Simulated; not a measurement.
## Run report: MnSi15O32 (charge +1), field-gradient calculation (part 1 of 3)

The run: field-gradient calculation of MnSi15O32 (defect cell, 48 atoms in the cell, total charge +1). Method and program: DFT, PBE, plane waves, PAW, spin-polarised.

The structure derives from an entry of the Crystallography Open Database.

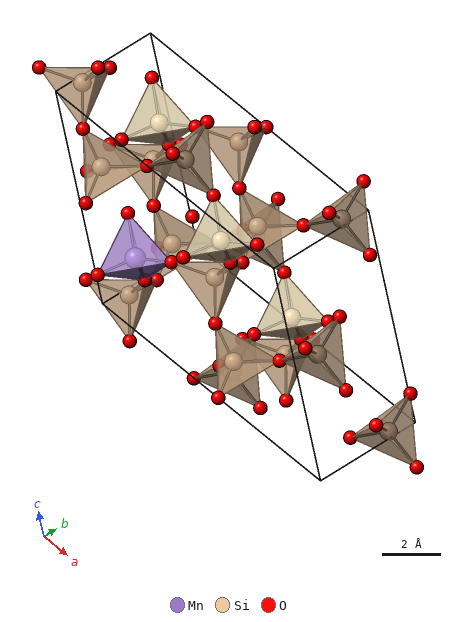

Figure 1. The structure (polyhedral view of the cell of the calculation, seen slightly off an axis; polyhedra are completed across the faces of the cell).

Input file:
```yaml
crystal:
  lattice:
    - [-4.982, 4.982, 6.963]
    - [4.982, -4.982, 6.963]
    - [4.982, 4.982, -6.963]
  atoms:
    - { symbol: Mn, position: [0.149485, 0.149485, 0.29897], spin: 3.0 }
    - { symbol: Si, position: [0.649485, 0.649485, 0.29897] }
    - { symbol: Si, position: [0.649485, 0.149485, 0.79897] }
    - { symbol: Si, position: [0.149485, 0.649485, 0.79897] }
    - { symbol: Si, position: [0.524485, 0.225515, 0.5] }
    - { symbol: Si, position: [0.024485, 0.725515, 0.5] }
    - { symbol: Si, position: [0.024485, 0.225515, 0.0] }
    - { symbol: Si, position: [0.524485, 0.725515, 0.0] }
    - { symbol: Si, position: [0.600515, 0.600515, 0.70103] }
    - { symbol: Si, position: [0.100515, 0.100515, 0.70103] }
    - { symbol: Si, position: [0.100515, 0.600515, 0.20103] }
    - { symbol: Si, position: [0.600515, 0.100515, 0.20103] }
    - { symbol: Si, position: [0.475515, 0.774485, 0.5] }
    - { symbol: Si, position: [0.975515, 0.274485, 0.5] }
    - { symbol: Si, position: [0.975515, 0.774485, 0.0] }
    - { symbol: Si, position: [0.475515, 0.274485, 0.0] }
    - { symbol: O, position: [0.1408, 0.20901, 0.17168] }
    - { symbol: O, position: [0.6408, 0.70901, 0.17168] }
    - { symbol: O, position: [0.6408, 0.20901, 0.67168] }
    - { symbol: O, position: [0.1408, 0.70901, 0.67168] }
    - { symbol: O, position: [0.58401, 0.41233, 0.56821] }
    - { symbol: O, position: [0.08401, 0.91233, 0.56821] }
    - { symbol: O, position: [0.08401, 0.41233, 0.06821] }
    - { symbol: O, position: [0.58401, 0.91233, 0.06821] }
    - { symbol: O, position: [0.78733, 0.71912, 0.82832] }
    - { symbol: O, position: [0.28733, 0.21912, 0.82832] }
    - { symbol: O, position: [0.28733, 0.71912, 0.32832] }
    - { symbol: O, position: [0.78733, 0.21912, 0.32832] }
    - { symbol: O, position: [0.59412, 0.7658, 0.43179] }
    - { symbol: O, position: [0.09412, 0.2658, 0.43179] }
    - { symbol: O, position: [0.09412, 0.7658, 0.93179] }
    - { symbol: O, position: [0.59412, 0.2658, 0.93179] }
    - { symbol: O, position: [0.4842, 0.65588, 0.56821] }
    - { symbol: O, position: [0.9842, 0.15588, 0.56821] }
    - { symbol: O, position: [0.9842, 0.65588, 0.06821] }
    - { symbol: O, position: [0.4842, 0.15588, 0.06821] }
    - { symbol: O, position: [0.54099, 0.6092, 0.82832] }
    - { symbol: O, position: [0.04099, 0.1092, 0.82832] }
    - { symbol: O, position: [0.04099, 0.6092, 0.32832] }
    - { symbol: O, position: [0.54099, 0.1092, 0.32832] }
    - { symbol: O, position: [0.33767, 0.16599, 0.43179] }
    - { symbol: O, position: [0.83767, 0.66599, 0.43179] }
    - { symbol: O, position: [0.83767, 0.16599, 0.93179] }
    - { symbol: O, position: [0.33767, 0.66599, 0.93179] }
    - { symbol: O, position: [0.53088, 0.46267, 0.17168] }
    - { symbol: O, position: [0.03088, 0.96267, 0.17168] }
    - { symbol: O, position: [0.03088, 0.46267, 0.67168] }
    - { symbol: O, position: [0.53088, 0.96267, 0.67168] }
magnetization:
  spin_polarized: true
kpoints:
  mp_grid: { grid: [3, 3, 3] }
scf:
  occupations: { method: gaussian, width: 0.3 }
hamiltonian:
  xc: pbe
  pseudopotentials: { kind: paw }
output:
  forces: true
  stress: true
  populations: true
  efg:
    quadrupole_moments_barn: { Mn: 0.33, O: -0.02558 }
    contact_densities: true
total_charge: 1
```

Run on 4 threads of AMD EPYC (Zen 4), 64 GiB of memory available, shared host.

Run as:
```bash
dft run input.yaml --threads 4 --pin off --max-ram 10240MiB --backend cpu --events-out ev --progress --plain --runs-dir out
```

Output:
```
Engine: dft, x86_64-unknown-linux-gnu
Pseudopotentials: kind: paw
Pseudopotential: Mn, paw, valence charge 15, recommended cutoff 420 eV (normal), Mn.paw
Pseudopotential: Si, paw, valence charge 4, recommended cutoff 420 eV (normal), Si.paw
Pseudopotential: O, paw, valence charge 6, recommended cutoff 420 eV (normal), O.paw
Functional definition: PBE
  parameter kappa = 0.804
  parameter beta = 0.06672455060314922
  exchange = pbe_x(kappa = kappa, mu = beta*pi^2/3)
  correlation = pbe_c(beta = beta)
Crystal: 48 atoms, lattice volume = 691.296 Å³
Basis set: ecut = 420 eV, 13539 PW (Γ), exchange–correlation on 144×144×144 points (8 copies of the dense FFT grid, shifted against one another)
Bands: 183, of which v1, the nominal top of the filled ones, is band 133 counted from 1 (132 counted from 0)
Symmetry: 2 space group operations
Space group: C2 (ITA 5), of the structure as read, at distance tolerance 8.8e-5 Å
Magnetic group: BNS 5.13 (UNI 20), of the structure as read, at distance tolerance 8.8e-5 Å
k-points: 10 of 27 (time reversal used)
Non-local potential: Mn, projectors of the file, l = 0: 3, l = 1: 2, l = 2: 3, l = 3: 1
Non-local potential: Si, projectors of the file, l = 0: 2, l = 1: 2, l = 2: 2
Non-local potential: O, projectors of the file, l = 0: 2, l = 1: 2, l = 2: 1
PAW form: soft (Blöchl's): semilocal exchange-correlation on the pseudo side does not see the compensation charge
PAW one-centre angular grid: Mn, 590 points (default); XC on 64 Gauss nodes
PAW one-centre angular grid: Si, 110 points (default); XC on 64 Gauss nodes
PAW one-centre angular grid: O, 110 points (default); XC on 64 Gauss nodes
Initial density: superposition of atomic densities (chi_scale 0.1, normalization cell, long waves kept (reshape's long-wave potential 0.48 eV rms))
Starting moments: Σ|m| = 3 μB on 1 of 48 sites
Initial wavefunctions: pseudopotential atomic-orbital guess
Functional: x = pbe(κ = 0.804, μ = 0.2195149727645171), c = pbe(β = 0.06672455060314922)
SCF iter   1: F=—  HF=-31672.256718 eV  |F-HF|=—  |Δ(HF+E_count)|=         —  Δρ=6.60e-2 (↑6.35e-2 ↓6.60e-2)  dr2=1.12e2  dr2_m=4.50e-1  M=2.345 μB ∫|m|=2.536 μB  β_m=0.30  ethr=3.10e-3  ⟨swp⟩=5.0  Hψ=15670  notcnv=0  defer=744
Mixer restart at iter 1: flushing history
preconditioner: auto → Kerker (q_TF=auto, 2.327 Å⁻¹)  [metal: Δε(μ)=0.215 eV  Ē_g=17.497 eV  σ=0.300 eV  W_gap=0.39  n_scr=160 (ndim 8)  ℏωp=22.7 eV  f_vac=0.124  D(μ)=7.62/eV (n_scr^D=26)]
spin=Collinear: Kerker preconditioning applied to the charge; magnetization (m = ρ↑ − ρ↓) channel mixes plain (no charge-response kernel on spin).
SCF iter   2: F=—  HF=-31652.842524 eV  |F-HF|=—  |Δ(HF+E_count)|=    1.94e1  Δρ=3.79e-2 (↑3.43e-2 ↓3.79e-2)  dr2=3.82e1  dr2_m=6.40e-1  M=2.092 μB ∫|m|=2.266 μB  β_m=0.47  ethr=3.10e-3  ⟨swp⟩=2.5  Hψ=7058  notcnv=0  defer=841
preconditioner: auto → Resta (q_TF=auto, 2.327 Å⁻¹)  ε∞=2.8  [insulator: Δε(μ)=0.406 eV  Ē_g=16.880 eV  σ=0.300 eV  W_gap=0.66  n_scr=160 (ndim 8)  ℏωp=22.7 eV  f_vac=0.119  D(μ)=4.36/eV (n_scr^D=14)  ε∞_Penn≈2.8]
spin=Collinear: Resta preconditioning applied to the charge; magnetization (m = ρ↑ − ρ↓) channel mixes plain (no charge-response kernel on spin).
SCF iter   3: F=—  HF=-31645.133372 eV  |F-HF|=—  |Δ(HF+E_count)|=    7.71e0  Δρ=1.37e-2 (↑1.28e-2 ↓1.37e-2)  dr2=3.24e0  dr2_m=1.94e-1  M=1.984 μB ∫|m|=2.110 μB  β_m=0.70  ethr=3.10e-3  ⟨swp⟩=3.0  Hψ=6552  notcnv=0  defer=841
SCF iter   4: F=—  HF=-31645.046958 eV  |F-HF|=—  |Δ(HF+E_count)|=   8.64e-2  Δρ=8.85e-3 (↑8.85e-3 ↓7.92e-3)  dr2=1.69e0  dr2_m=4.33e-3  M=2.000 μB ∫|m|=2.106 μB  β_m=0.55  ethr=1.22e-3  ⟨swp⟩=2.8  Hψ=7091  notcnv=0  defer=820
SCF iter   5: F=—  HF=-31644.919114 eV  |F-HF|=—  |Δ(HF+E_count)|=   1.28e-1  Δρ=1.43e-3 (↑1.37e-3 ↓1.43e-3)  dr2=7.57e-2  dr2_m=2.72e-4  M=1.999 μB ∫|m|=2.111 μB  β_m=0.69  ethr=6.37e-4  ⟨swp⟩=2.0  Hψ=6680  notcnv=0  defer=820
SCF iter   6: F=—  HF=-31644.989277 eV  |F-HF|=—  |Δ(HF+E_count)|=         —  Δρ=1.44e-3 (↑1.06e-3 ↓1.44e-3)  dr2=4.14e-2  dr2_m=5.26e-4  M=1.999 μB ∫|m|=2.107 μB  β_m=0.69  ethr=2.85e-5  ⟨swp⟩=2.0  Hψ=5940  notcnv=0  defer=820
Mixer restart at iter 6: flushing history
SCF iter   7: F=—  HF=-31644.998736 eV  |F-HF|=—  |Δ(HF+E_count)|=   9.46e-3  Δρ=1.30e-3 (↑1.30e-3 ↓1.07e-3)  dr2=3.16e-2  dr2_m=1.66e-4  M=1.999 μB ∫|m|=2.109 μB  β_m=0.55  ethr=1.56e-5  ⟨swp⟩=2.0  Hψ=6400  notcnv=0  defer=820
SCF iter   8: F=—  HF=-31644.994561 eV  |F-HF|=—  |Δ(HF+E_count)|=   4.18e-3  Δρ=3.20e-4 (↑2.16e-4 ↓3.20e-4)  dr2=2.32e-3  dr2_m=6.19e-5  M=1.999 μB ∫|m|=2.108 μB  β_m=0.66  ethr=1.19e-5  ⟨swp⟩=2.0  Hψ=6960  notcnv=0  defer=820
SCF iter   9: F=—  HF=-31644.996723 eV  |F-HF|=—  |Δ(HF+E_count)|=   2.16e-3  Δρ=1.71e-4 (↑1.71e-4 ↓1.56e-4)  dr2=6.44e-4  dr2_m=1.45e-6  M=1.999 μB ∫|m|=2.108 μB  β_m=0.59  ethr=8.72e-7  ⟨swp⟩=2.0  Hψ=6330  notcnv=0  defer=820
SCF iter  10: F=—  HF=-31644.996891 eV  |F-HF|=—  |Δ(HF+E_count)|=   1.68e-4  Δρ=4.92e-5 (↑2.88e-5 ↓4.92e-5)  dr2=5.22e-5  dr2_m=1.21e-6  M=1.999 μB ∫|m|=2.108 μB  β_m=0.78  ethr=2.42e-7  ⟨swp⟩=2.0  Hψ=6300  notcnv=0  defer=820
SCF iter  11: F=—  HF=-31644.996960 eV  |F-HF|=—  |Δ(HF+E_count)|=   6.87e-5  Δρ=1.80e-5 (↑1.80e-5 ↓1.58e-5)  dr2=6.51e-6  dr2_m=1.66e-8  M=1.999 μB ∫|m|=2.108 μB  β_m=0.71  ethr=1.96e-8  ⟨swp⟩=2.0  Hψ=6329  notcnv=0  defer=820
SCF iter  12: F=—  HF=-31644.996960 eV  |F-HF|=—  |Δ(HF+E_count)|=   5.91e-8  Δρ=7.61e-6 (↑7.61e-6 ↓7.22e-6)  dr2=1.29e-6  dr2_m=2.31e-9  M=1.999 μB ∫|m|=2.108 μB  β_m=0.79  ethr=2.45e-9  ⟨swp⟩=2.1  Hψ=5466  notcnv=0  defer=820
SCF iter  13: F=—  HF=-31644.996960 eV  |F-HF|=—  |Δ(HF+E_count)|=   2.92e-7  Δρ=1.71e-6 (↑1.69e-6 ↓1.71e-6)  dr2=5.92e-8  dr2_m=7.53e-11  M=1.999 μB ∫|m|=2.108 μB  β_m=0.70  ethr=4.84e-10  ⟨swp⟩=2.0  Hψ=6329  notcnv=0  defer=820
SCF iter  14: F=-31644.996960 eV  HF=-31644.996960 eV  |F-HF|=1.01e-8  |Δ(HF+E_count)|=   2.18e-8  Δρ=9.07e-7 (↑8.35e-7 ↓9.07e-7)  dr2=2.07e-8  dr2_m=3.99e-11  M=1.999 μB ∫|m|=2.108 μB  ethr=2.23e-11  ⟨swp⟩=14.0  Hψ=22732  notcnv=0
SCF 1 converged in 14 iterations: F = -31644.996960 eV  dr2 = 2.07e-8
  greatest PAW one-centre occupation: 1.000 electrons in one spin orbital (limit 2), on the Mn atom at site 0 (counted from 0), in its partial waves of l = 0
```

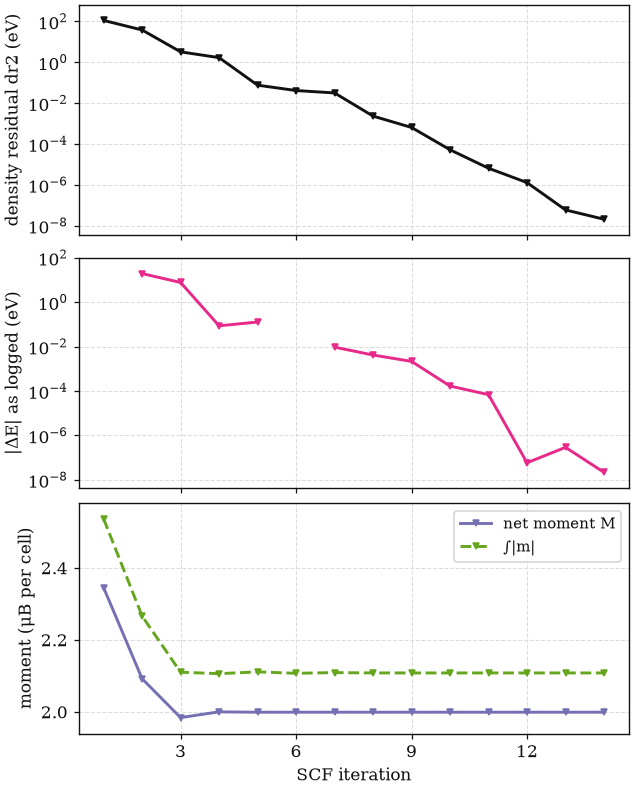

Figure 2. Convergence of the self-consistent field: density residual dr2, size of the energy change and magnetic moment against the SCF iteration. The residual falls at every step. The net moment goes from 2.3 to 2.0 μB per cell.

```
SCF converged after 14 iterations
Magnetization: 1.9993 μB (133.9997 up, 132.0003 down)
Absolute magnetization: 2.1148 μB (∫|ρ↑−ρ↓|, with the PAW one-centre terms)
Spin contamination: 0.0108 ħ² per cell (⟨S²⟩ above its minimum at these occupations)
Per-site moments (μB) at R_I (Å): [(1.2556497034089127, 0.6617591198823223), (3.287097095165144e-7, 0.661759119882322), (0.00019332153436306835, 0.6617591198823222), (0.00019332153436306165, 0.661759119882322), (0.0016904940774473737, 0.6617591198823221), (1.156190529263297e-6, 0.6617591198823221), (0.002234250830960689, 0.6617591198823221), (2.6304961244017435e-6, 0.6617591198823214), (8.945804705672092e-5, 0.6617591198823225), (8.945804705692115e-5, 0.661759119882322), (1.3723299304121796e-5, 0.6617591198823221), (0.0001693165315585895, 0.6617591198823218), (1.1561905293071336e-6, 0.6617591198823216), (0.0016904940774473659, 0.661759119882322), (0.0022342508309607214, 0.661759119882322), (2.6304961243520184e-6, 0.661759119882322), (0.07643173709349937, 0.6617591198823223), (1.8750446764337858e-5, 0.6617591198823225), (-0.0026090736869690814, 0.6617591198823224), (0.0001667312927477815, 0.661759119882322), (0.00507594044291389, 0.6617591198823223), (-1.0222520550257938e-6, 0.6617591198823224), (0.0010553722073585044, 0.6617591198823221), (0.0001179382047211559, 0.6617591198823225), (0.0012901011237872286, 0.6617591198823225), (0.00012168721619045709, 0.6617591198823225), (4.0527928055272436e-5, 0.6617591198823221), (0.003964152796457667, 0.6617591198823218), (2.593550291884401e-6, 0.6617591198823224), (0.06821804582293776, 0.6617591198823224), (0.0030304638201340828, 0.661759119882322), (6.700454188772252e-5, 0.661759119882322), (-1.0222520550688415e-6, 0.6617591198823216), (0.005075940442913842, 0.661759119882322), (0.001055372207358504, 0.6617591198823224), (0.0001179382047211926, 0.6617591198823221), (0.00012168721619053553, 0.6617591198823225), (0.0012901011237872984, 0.661759119882322), (4.052792805531578e-5, 0.6617591198823224), (0.003964152796457708, 0.6617591198823225), (0.06821804582293774, 0.6617591198823221), (2.5935502918179427e-6, 0.6617591198823221), (0.003030463820133984, 0.6617591198823224), (6.700454188767065e-5, 0.6617591198823214), (1.8750446764348374e-5, 0.661759119882322), (0.0764317370934996, 0.6617591198823223), (-0.002609073686969009, 0.661759119882322), (0.00016673129274783917, 0.6617591198823222)]
Free energy (F): -31644.996960 eV
Harris-Foulkes:  -31644.996960 eV  (|F-HF|=1.01e-8)
Internal energy: -31644.996325 eV  (E = F + TS)
E sigma→0 (E₀):  -31644.996642 eV
Entropy (-TS):   -0.000635 eV (-0.013 meV/atom)
Fermi energy:    2.434569 eV
--- Per-component energies (eV) ---
  E_band       = -1869.160739
  E_kinetic    = 6700.897373
  E_local      = -22128.640380  (includes V_loc(G=0)·N_el)
  E_nonlocal   = 2136.056592
  E_hartree    = 8405.522601
  E_xc         = -3320.885165
  E_vxc        = -3884.229135  (∫ρ·V_xc dr)
  E_paw        = -14078.507102  (= ΣΔE_a)
  E_vpaw       = -1504.367795  (= ΣTr[D̂ρ^β])
  E_aug_tail   = 0.083242  (compensation charges beyond the density's cutoff)
  E_ewald      = -9359.523486
  E_smearing   = -0.000635  (= −TS)
  E_closure    = -0.000000  (closes the sum)
  E_deformation_potential = 10.535040  (in the stress; not in F)
  Σ components = -31644.996960   (vs F -31644.996960, Δ=0.00e0)
```

Timing: the run behind this (48 atoms in its input) took 1.7 min of wall time on 4 threads of AMD EPYC 9R14 (Zen 4). The machine was shared, so the time is rough. The program was a development build.
